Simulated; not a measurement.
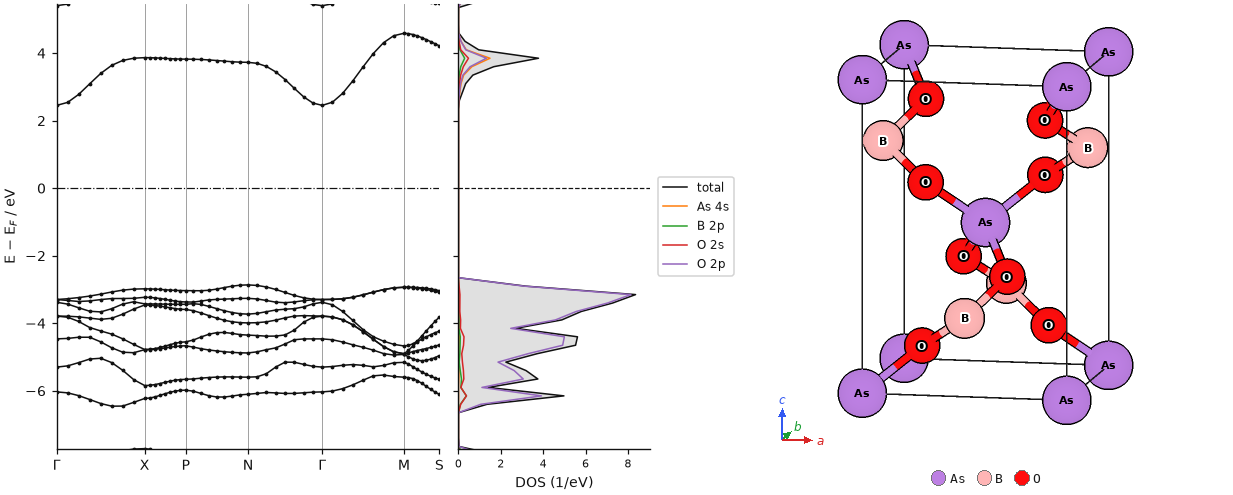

Band structure and density of states, beside the structure. Energies are counted from the Fermi level. The path runs straight from each named point to the next. The partial curves are projected on Löwdin-orthogonalised atomic shells.

System: BAsO₄, space group I-4, 6 atoms in the cell.

Level of theory: DFT with PBE, PAW plane waves, no spin polarisation, 7×7×8 k mesh, 420 eV cutoff, Fermi-Dirac smearing of 0.1 eV.

Metal, semiconductor or insulator, and what is the gap?

Answer. An insulator. The gap along this path is 5.32 eV and indirect, from the valence-band top at N to the conduction-band bottom at Γ; the smallest direct gap is 5.75 eV, at Γ.

How many bands meet at the valence-band top?

Answer. The top valence level at N is a single band, not degenerate (spin aside).

What is the character of the states on either side of the gap?

Answer. By projected weight, the top eV of the valence band is O 2p almost alone; the bottom eV of the conduction band is As 4s (40 %), O 2p (30 %) and O 2s (15 %).

How wide is the upper valence band?

Answer. The upper group of valence states starts about 3.5 eV under the valence-band top (which lies at −2.9 eV on this axis), with a gap beneath it; it holds about 16 electrons a cell.

The atoms aren't at rest in this cell (largest force 2.0 eV/Å), so the relaxed material can differ. The cell is at 12 GPa in this functional.

Time and hardware: the run behind this (6 atoms in its input) needed 1.7 min on one thread (processor not recorded). The program was a development build.
